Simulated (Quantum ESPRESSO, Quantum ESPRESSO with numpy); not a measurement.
# LiBr: |S| of electrons against n = N_ionised, fitted and tested on a withheld row

System: LiBr, 1 Li and 1 Br in the cell, space group Fm-3m. Cell as run: a = 3.890, b = 3.890, c = 3.890 Å, angles 60.0, 60.0, 60.0°, 2 atoms. From the study “LiBr: polar coupling, polarons and model mobilities”.

Method: DFT LDA, scalar-relativistic, plane waves, PseudoDojo norm-conserving pseudopotentials (Quantum ESPRESSO 7.5). Settings shared by all rows: cutoff 74 Ry, fixed occupations. The continuum model cannot tell whether a carrier traps itself on a few atoms, as holes do in many halides and oxides. Two models stand side by side: the polaron model dresses the carrier and counts polar modes alone, while the relaxation-time model keeps the bare mass and adds acoustic and impurity scattering, so their mobilities need not agree. Hellwarth's formula also reads low where kT is well under the phonon energy, by about 3kT/2ħω. These are closed-form models on parabolic, isotropic bands, good for trends.

Parabolic valleys; elastic rates added, polar scattering with in-scattering (Rode's ladder).

Computed values, one withheld:

| n = N_ionised (cm⁻³) | \|S\| of electrons (μV/K) |
| --- | --- |
| 1.000e15 | 908 |
| 1.000e16 | ? |
| 1.000e17 | 512 |
| 1.000e18 | 320 |
| 1.000e19 | 155 |
| 1.000e20 | 46 |

Q: Choose a law, fit it, and give the withheld |S| of electrons (n = N_ionised = 1.000e16 cm⁻³).

**Law.** For a non-degenerate semiconductor the Seebeck coefficient moves by (k/e) ln 10 = 198 μV/K for each decade of carriers, a straight line in log10 n. Only rows with |S| over 200 μV/K (a picked bound, near the onset of degeneracy) and past any maximum of |S| are used. In symbols, S = c0 + c1 log10 n, with |S| of electrons in μV/K.

**Fit.** Least squares on 3 rows: the means are 16.6667 for log10 n and 580 for the value; the sums about the means are Sxx = 4.66667 and Sxy = -916. So c1 = Sxy/Sxx = -196.29 and c0 = 580 − c1 × 16.6667 = 3851.43.

| n = N_ionised (cm⁻³) | log10 n | computed | fit | computed − fit |
| --- | --- | --- | --- | --- |
| 1.000e15 | 15 | 908 | 907.1 | 0.9 |
| 1.000e17 | 17 | 512 | 514.5 | -2.5 |
| 1.000e18 | 18 | 320 | 318.2 | 1.8 |

The slope is -196 μV/K a decade, 99 % of the non-degenerate 198.

**Prediction.** At n = N_ionised = 1.000e16 cm⁻³, log10 n = 16, so the law predicts 710.8 μV/K. The computed value is 709 μV/K, 1.8 below the prediction (0.3 % of it). The row lies between fitted rows, so this is an interpolation.

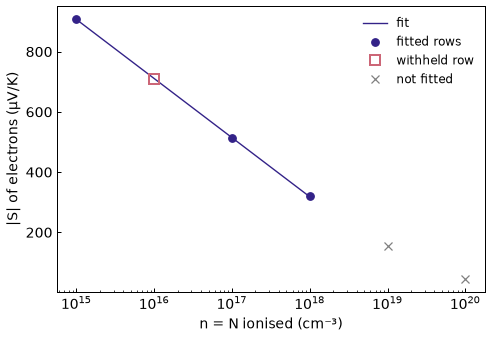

The rows, the fitted law and the withheld row.

Wall times in the study that this comes from, which may hold more runs than are used here (LDA, LiBr, 2 atoms, cutoff 74 Ry), on shared hosts:

| program | run | k-mesh | dense mesh | hardware | runs | wall time |
| --- | --- | --- | --- | --- | --- | --- |
| Quantum ESPRESSO's pw.x | SCF | 6×6×6 | – | 4 MPI ranks of Intel Xeon Platinum 8259CL at 2.50GHz (Skylake/Cascade Lake) | 7 | 2.6 to 4.4 s each |
| Quantum ESPRESSO's pw.x | SCF | 8×8×8 | – | 4 MPI ranks of Intel Xeon Platinum 8259CL at 2.50GHz (Skylake/Cascade Lake) | 1 | 5 s |
| Quantum ESPRESSO's pw.x | states at fixed density | 20×20×20 | 20×20×20 | 4 MPI ranks of Intel Xeon Platinum 8259CL at 2.50GHz (Skylake/Cascade Lake) | 1 | 35 s |
| Quantum ESPRESSO's pw.x | bands at fixed density | – | – | 4 MPI ranks of Intel Xeon Platinum 8259CL at 2.50GHz (Skylake/Cascade Lake) | 9 | 1.9 to 26 s each |
| Quantum ESPRESSO's ph.x | phonons by linear response | 8×8×8 | – | 4 MPI ranks of Intel Xeon Platinum 8259CL at 2.50GHz (Skylake/Cascade Lake) | 1 | 61 s |
| Quantum ESPRESSO's dynmat.x | zone-centre modes, IR and Raman | 8×8×8 | – | 1 thread of Intel Xeon Platinum 8259CL at 2.50GHz (Skylake/Cascade Lake) | 2 | 0.6 s each |

Each time is that of one step. Some steps read the files of earlier runs, which need not all be listed here.

[Hosts, paths, dates, database ids (printed as entryN), source tags and the programs' standing remarks are cut or masked in the printed files.]
